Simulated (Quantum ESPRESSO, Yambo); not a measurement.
Two runs on TePb (Fm-3m).

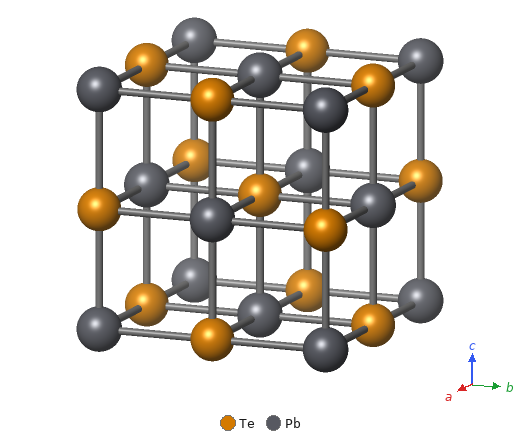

The structure (tellurium orange, lead dark grey). Some periodic images of atoms are drawn too.

Symmetry: Fm-3m, No. 225, cubic system. Conventional cell: a = 6.462 Å, b = 6.462 Å, c = 6.462 Å, α = 90.00°, β = 90.00°, γ = 90.00°. Te has 6 Pb at 3.23 Å nearest. Nearest to Pb lie 6 Te at 3.23 Å. Farther neighbours and most contacts between anions are not listed.

```
Te Pb
1.0
     0.00000    3.23100    3.23100
     3.23100    0.00000    3.23100
     3.23100    3.23100    0.00000
Te Pb
1 1
Direct
  0.50000 0.50000 0.50000
  0.00000 0.00000 0.00000
```

The cell and positions come from the Crystallography Open Database and are kept as given unless a step says otherwise. Spin-orbit coupling is left out unless a run names it.

The first (Yambo, G0W0 on PBE, norm-conserving files, 4×4×4 mesh, 122 bands, screening to 149.7 eV, Godby-Needs plasmon pole) moved the gap on the mesh from 0.74 eV to 0.87 eV.

Q: What gap does the second give (Yambo, evGW on PBE, norm-conserving files, 4×4×4 mesh, 122 bands, screening to 149.7 eV, Godby-Needs plasmon pole, carried to self-consistency)?

0.94 eV, that is +0.07 eV from the first. Updating W too weakens the screening and widens the gap further.

The 4×4×4 mesh is coarse for this cell, which bears on the long-range parts of exchange and screening.

Where an edge is built on 6p states of lead, bismuth or thallium, scalar-relativistic gaps usually stand too wide, by a few tenths to over one eV.

Measured cost of this study's runs, whether or not they are used above (PBE, TePb, 2 atoms, cutoff 88 Ry), all on 4 MPI ranks of Arm Neoverse V1, shared host:

| program | run | k-mesh | bands | runs | wall time |
| --- | --- | --- | --- | --- | --- |
| Quantum ESPRESSO's pw.x | SCF | 6×6×6 | – | 1 | 18 s |
| Quantum ESPRESSO's pw.x | states at fixed density | 4×4×4 | 122 | 1 | 20 s |

Each time is that of one step. Some steps read the files of earlier runs, which need not all be listed here.

[Paths, hosts, dates, memory and timing lines, banners, echoed tables and standing remarks are left out of the program output.]

[Logs are printed without paths, hosts, clocks, repeated set-up lines and the standing remarks that a program may print on its own settings, such as how far it seeks lower states.]

[Runs of the session that timed out or met a known fault of the program may be left out.]

[Hosts, paths, dates, database ids (printed as entryN), source tags and the programs' standing remarks are cut or masked in the printed files.]

[This study's Quantum ESPRESSO runs used version 7.5.]
